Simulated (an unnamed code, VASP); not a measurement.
# Cross-check of BaS between VASP and the unnamed code

Wanted: the spread between two codes on one cell, functional and k mesh.

Program: the unnamed code. Level of theory: plane waves, with VASP 6.6.1 beside it; elastic constants at LDA and relaxation of cell and atoms at r2SCAN. Results are calculated unless marked as measured.

**1. Set-up**

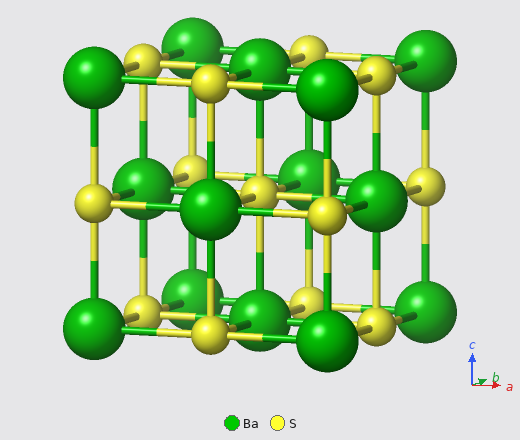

The starting structure, seen slightly off an axis (barium green, sulfur yellow). This picture shows the conventional cell, with its axes. Some periodic images of atoms are drawn too.

**2. VASP: elastic constants, LDA**

Elastic constants are differences of stresses under small strains, so they test the stress and the mesh.

Lines of VASP's logs that name or quote its potential files are left out.

INCAR

```
SYSTEM = BaS
PREC = Accurate
ENCUT = 700
EDIFF = 1E-08
NELM = 100
ISMEAR = 0
SIGMA = 0.03
LREAL = .FALSE.
ALGO = Normal
GGA = CA
NBANDS = 14
LORBIT = 11
LWAVE = .FALSE.
LCHARG = .FALSE.
KPAR = 4
IBRION = 6
NFREE = 2
POTIM = 0.015
ISIF = 3
NSW = 1
```

POSCAR

```
BaS
1.0
    0.0000000000      3.1514116079      3.1514116079
    3.1514116079      0.0000000000      3.1514116079
    3.1514116079      3.1514116079      0.0000000000
Ba S
1 1
Direct
    0.0000000000      0.0000000000      0.0000000000
    0.5000000000      0.5000000000      0.5000000000
```

KPOINTS

```
Automatic mesh
0
Gamma
8 8 8
0 0 0
```

Potentials, in the order of the species: Ba_sv and S (LDA family, release 64).

Started as:

```console
mpirun -np 4 vasp_std
```

Numbers of over 12 decimals in the logs are rounded to 6 here.

The log of the run:

```text
[banner, memory and clock lines left out]
running    4 mpi-ranks, on    1 nodes
 distrk:  each k-point on    1 cores,    4 groups
 distr:  one band on    1 cores,    1 groups

 POSCAR found type information on POSCAR BaS
 POSCAR found :  2 types and       2 ions
 LDA part: xc-table for (Slater(with rela. corr.)+CA(PZ))
 , standard interpolation
 POSCAR, INCAR and KPOINTS ok, starting setup
 FFT: planning ... GRIDC
 FFT: planning ... GRID_SOFT
 FFT: planning ... GRID
 WAVECAR not read
 entering main loop
       N       E                     dE             d eps       ncg     rms          rms(c)
DAV:   1     0.990488675582E+02    0.99049E+02   -0.84176E+03   812   0.128E+03
DAV:   2    -0.550389294041E+01   -0.10455E+03   -0.95563E+02  1074   0.195E+02
DAV:   3    -0.115670016137E+02   -0.60631E+01   -0.60132E+01  1162   0.501E+01
DAV:   4    -0.116912143441E+02   -0.12421E+00   -0.12417E+00  1068   0.694E+00
DAV:   5    -0.116927386237E+02   -0.15243E-02   -0.15240E-02  1170   0.661E-01    0.513E+00
DAV:   6    -0.112031618079E+02    0.48958E+00   -0.77848E-01   962   0.516E+00    0.359E+00
DAV:   7    -0.111801992340E+02    0.22963E-01   -0.15627E-01  1052   0.217E+00    0.198E+00
DAV:   8    -0.111758207665E+02    0.43785E-02   -0.19911E-02   908   0.855E-01    0.176E-01
DAV:   9    -0.111749167596E+02    0.90401E-03   -0.29894E-03   998   0.339E-01    0.131E-01
DAV:  10    -0.111750757286E+02   -0.15897E-03   -0.25733E-04   926   0.119E-01    0.303E-02
DAV:  11    -0.111750574444E+02    0.18284E-04   -0.63707E-05  1010   0.486E-02    0.144E-02
DAV:  12    -0.111750582279E+02   -0.78352E-06   -0.59050E-06   908   0.144E-02    0.101E-02
DAV:  13    -0.111750582772E+02   -0.49271E-07   -0.52320E-07   986   0.496E-03    0.729E-04
DAV:  14    -0.111750582525E+02    0.24682E-07   -0.78291E-08   986   0.211E-03    0.528E-04
DAV:  15    -0.111750582529E+02   -0.33492E-09   -0.66635E-09   576   0.558E-04
   1 F= -.11175058E+02 E0= -.11175058E+02  d E =-.313776E-19
[... from here on, the cycles between the ionic steps are left out ...]
   2 F= -.11170345E+02 E0= -.11170345E+02  d E =-.745876E-11
   3 F= -.11169488E+02 E0= -.11169488E+02  d E =-.251435E-14
   9 F= -.11174242E+02 E0= -.11174242E+02  d E =-.832236E-17
  10 F= -.11174242E+02 E0= -.11174242E+02  d E =-.831209E-17
  11 F= -.11174242E+02 E0= -.11174242E+02  d E =-.832270E-17
  12 F= -.11174242E+02 E0= -.11174242E+02  d E =-.831153E-17
  13 F= -.11174242E+02 E0= -.11174242E+02  d E =-.831785E-17
  14 F= -.11174804E+02 E0= -.11174804E+02  d E =-.300601E-19
  15 F= -.11174804E+02 E0= -.11174804E+02  d E =-.300574E-19
  16 F= -.11174804E+02 E0= -.11174804E+02  d E =-.300568E-19
 Finite differences progress:
  Degree of freedom:   8/  8
  Displacement:        1/  2
  Total:              15/ 16
 bond charge predicted
       N       E                     dE             d eps       ncg     rms          rms(c)
DAV:   1    -0.111732641210E+02    0.15403E-02   -0.70954E-01  1754   0.370E+00    0.299E-01
DAV:   2    -0.111750190900E+02   -0.17550E-02   -0.22250E-02  2114   0.851E-01    0.118E-01
DAV:   3    -0.111748620527E+02    0.15704E-03   -0.32249E-04  2042   0.113E-01    0.613E-02
DAV:   4    -0.111748064273E+02    0.55625E-04   -0.27228E-04  2030   0.884E-02    0.255E-02
DAV:   5    -0.111748088518E+02   -0.24245E-05   -0.33879E-05  1886   0.332E-02    0.143E-02
DAV:   6    -0.111748041589E+02    0.46929E-05   -0.94424E-06  2090   0.177E-02    0.152E-02
DAV:   7    -0.111748047082E+02   -0.54929E-06   -0.39875E-06  1946   0.106E-02    0.256E-02
DAV:   8    -0.111748044878E+02    0.22037E-06   -0.26873E-07  1976   0.296E-03    0.192E-02
DAV:   9    -0.111748044423E+02    0.45533E-07   -0.57556E-08  1952   0.132E-03    0.136E-02
DAV:  10    -0.111748044203E+02    0.22006E-07   -0.47884E-09  1054   0.398E-04    0.110E-02
DAV:  11    -0.111748043988E+02    0.21487E-07   -0.10110E-08  1342   0.563E-04    0.696E-03
DAV:  12    -0.111748043926E+02    0.61971E-08   -0.18808E-09   946   0.259E-04
  17 F= -.11174804E+02 E0= -.11174804E+02  d E =-.300723E-19
 Finite differences progress:
  Degree of freedom:   8/  8
  Displacement:        2/  2
  Total:              16/ 16
```

OUTCAR, selected parts (step 2):

```text
ion  position               nearest neighbor table
   1  0.000  0.000  0.000-   2 3.15   2 3.15   2 3.15   2 3.15   2 3.15   2 3.15
   2  0.500  0.500  0.500-   1 3.15   1 3.15   1 3.15   1 3.15   1 3.15   1 3.15

  LATTYP: Found a face centered cubic cell.
 ALAT       =     6.3028232158

 Subroutine GETGRP returns: Found 48 space group operations
 (whereof 48 operations were pure point group operations)

The static configuration has the point symmetry O_h .

 Found     29 irreducible k-points:

   k-points           NKPTS =     29   k-points in BZ     NKDIM =     29   number of bands    NBANDS=     14

   dimension x,y,z NGX =    40 NGY =   40 NGZ =   40
   dimension x,y,z NGXF=    80 NGYF=   80 NGZF=   80

   ENCUT  =  700.0 eV  51.45 Ry    7.17 a.u.   9.61  9.61  9.61*2*pi/ulx,y,z

   NELECT =      16.0000    total number of electrons

 k-points in reciprocal lattice and weights: Automatic mesh
   0.00000000  0.00000000  0.00000000       0.002
   0.12500000  0.00000000  0.00000000       0.016
   0.25000000  0.00000000  0.00000000       0.016
   0.37500000  0.00000000  0.00000000       0.016
   0.50000000  0.00000000  0.00000000       0.008
   0.12500000  0.12500000  0.00000000       0.012
   0.25000000  0.12500000  0.00000000       0.047
   0.37500000  0.12500000  0.00000000       0.047
   0.50000000  0.12500000  0.00000000       0.047
[...]
-0.37500000  0.50000000  0.12500000       0.023
  -0.25000000  0.50000000  0.25000000       0.012

 average (electrostatic) potential at core
       1 -35.7086       2 -88.1601

 E-fermi :   1.6363

 k-point     1 :       0.0000    0.0000    0.0000
  band No.  band energies     occupation
    ...
      4      -9.4916      2.00000
      5      -8.9202      2.00000
      6       1.4570      2.00000
      7       1.4570      2.00000
      8       1.4571      2.00000
      9       4.9671      0.00000
     10       5.1587      0.00000
     11       5.1592      0.00000
     12       5.1592      0.00000
     13       6.1874      0.00000
    ...

 k-point     2 :       0.1250    0.0000    0.0000
  band No.  band energies     occupation
    ...
      4      -9.4984      2.00000
      5      -8.5069      2.00000
      6       1.0028      2.00000
      7       1.2204      2.00000
      8       1.2208      2.00000
      9       5.1608      0.00000
     10       5.4064      0.00000
     11       5.4067      0.00000
     12       5.6083      0.00000
     13       6.6807      0.00000
    ...

 k-point     3 :       0.2500    0.0000    0.0000
  band No.  band energies     occupation
    ...
      4      -9.5146      2.00000
      5      -7.9772      2.00000
      6       0.1990      2.00000
      7       0.7608      2.00000
      8       0.7611      2.00000
      9       5.4033      0.00000
     10       6.0989      0.00000
     11       6.0989      0.00000
     12       6.8505      0.00000
     13       7.9025      0.00000
    ...

  Total        0.0095102      0.0046110      0.0046110      0.0000000      0.0000000      0.0000000
  in kB        0.2434180      0.1180223      0.1180223      0.0000000      0.0000000      0.0000000
  external PRESSURE =       0.1598209 kB  Pullay stress =       0.0000000 kB

  energy-cutoff  :      700.00
  volume of cell :       62.60
      direct lattice vectors                 reciprocal lattice vectors
     0.000000000  3.151411608  3.151411608    -0.158659059  0.158659059  0.158659059
     3.151411608  0.000000000  3.151411608     0.158659059 -0.158659059  0.158659059
     3.151411608  3.151411608  0.000000000     0.158659059  0.158659059 -0.158659059

 POSITION                                       TOTAL-FORCE (eV/Angst)
 -----------------------------------------------------------------------------------
      0.00000      0.00000      0.00000        -0.033864      0.000000      0.000000
      3.13641      3.15141      3.15141         0.033864      0.000000      0.000000
 -----------------------------------------------------------------------------------
    total drift:                               -0.000014     -0.000000     -0.000000

  FREE ENERGIE OF THE ION-ELECTRON SYSTEM (eV)
  ---------------------------------------------------
  free  energy   TOTEN  =       -11.1748043926 eV

  energy  without entropy=      -11.1748043926  energy(sigma->0) =      -11.17480439

  SYMMETRIZED ELASTIC MODULI (kBar)
 Direction    XX          YY          ZZ          XY          YZ          ZX
 --------------------------------------------------------------------------------
 XX        1171.3936    173.2754    173.2754      0.0000     -0.0000     -0.0000
 YY         173.2754   1171.3936    173.2754     -0.0000      0.0000      0.0000
 ZZ         173.2754    173.2754   1171.3936     -0.0000      0.0000      0.0000
 XY           0.0000     -0.0000     -0.0000    186.7646     -0.0000      0.0000
 YZ          -0.0000      0.0000      0.0000     -0.0000    186.7646      0.0000
 ZX          -0.0000      0.0000      0.0000      0.0000      0.0000    186.7646
 --------------------------------------------------------------------------------

 Eigenvectors and eigenvalues of the dynamical matrix
 ----------------------------------------------------

   1 f  =    4.607526 THz    28.949938 2PiTHz  153.690514 cm-1    19.055187 meV
             X         Y         Z           dx          dy          dz
      0.000000  0.000000  0.000000     0.000000    0.435266    0.000000
      3.151412  3.151412  3.151412     0.000000   -0.900302    0.000000

   2 f  =    4.607526 THz    28.949938 2PiTHz  153.690514 cm-1    19.055187 meV
             X         Y         Z           dx          dy          dz
      0.000000  0.000000  0.000000    -0.435266    0.000000    0.000000
      3.151412  3.151412  3.151412     0.900302    0.000000    0.000000

   3 f  =    4.607526 THz    28.949938 2PiTHz  153.690514 cm-1    19.055187 meV
             X         Y         Z           dx          dy          dz
      0.000000  0.000000  0.000000     0.000000    0.000000   -0.435266
      3.151412  3.151412  3.151412     0.000000    0.000000    0.900302

   4 f/i=    0.000925 THz     0.005809 2PiTHz    0.030839 cm-1     0.003824 meV
             X         Y         Z           dx          dy          dz
      0.000000  0.000000  0.000000     0.900302    0.000000    0.000000
      3.151412  3.151412  3.151412     0.435266    0.000000    0.000000

   5 f/i=    0.000925 THz     0.005809 2PiTHz    0.030839 cm-1     0.003824 meV
             X         Y         Z           dx          dy          dz
      0.000000  0.000000  0.000000     0.000000   -0.900302    0.000000
      3.151412  3.151412  3.151412     0.000000   -0.435266    0.000000

   6 f/i=    0.000925 THz     0.005809 2PiTHz    0.030839 cm-1     0.003824 meV
             X         Y         Z           dx          dy          dz
      0.000000  0.000000  0.000000     0.000000    0.000000    0.900302
      3.151412  3.151412  3.151412     0.000000    0.000000    0.435266

 ELASTIC MODULI CONTR FROM IONIC RELAXATION (kBar)
 Direction    XX          YY          ZZ          XY          YZ          ZX
 --------------------------------------------------------------------------------
 XX           0.0000      0.0000      0.0000      0.0000      0.0000      0.0000
 YY           0.0000      0.0000      0.0000      0.0000      0.0000      0.0000
 ZZ           0.0000      0.0000      0.0000      0.0000      0.0000      0.0000
 XY           0.0000      0.0000      0.0000      0.0000      0.0000      0.0000
 YZ           0.0000      0.0000      0.0000      0.0000      0.0000      0.0000
 ZX           0.0000      0.0000      0.0000      0.0000      0.0000      0.0000
 --------------------------------------------------------------------------------

 TOTAL ELASTIC MODULI (kBar)
 Direction    XX          YY          ZZ          XY          YZ          ZX
 --------------------------------------------------------------------------------
 XX        1171.3936    173.2754    173.2754      0.0000     -0.0000     -0.0000
 YY         173.2754   1171.3936    173.2754     -0.0000      0.0000      0.0000
 ZZ         173.2754    173.2754   1171.3936     -0.0000      0.0000      0.0000
 XY           0.0000     -0.0000     -0.0000    186.7646     -0.0000      0.0000
 YZ          -0.0000      0.0000      0.0000     -0.0000    186.7646      0.0000
 ZX          -0.0000      0.0000      0.0000      0.0000      0.0000    186.7646
 --------------------------------------------------------------------------------

 total charge
# of ion       s       p       d       tot
------------------------------------------
    1        2.012   5.607   0.308   7.928
    2        1.323   2.420   0.000   3.743
--------------------------------------------------
tot          3.335   8.027   0.308  11.670

[... 3 further parts left out ...]
```

(Continued in part 2 of 2.)

[Lines on the potential files, build, host, timing and source positions are cut from VASP's logs without a mark.]

[Logs are printed without paths, hosts, clocks, repeated set-up lines and the standing remarks that a program may print on its own settings, such as how far it seeks lower states.]

[Hosts, paths, dates, database ids (printed as entryN), source tags and the programs' standing remarks are cut or masked in the printed files.]
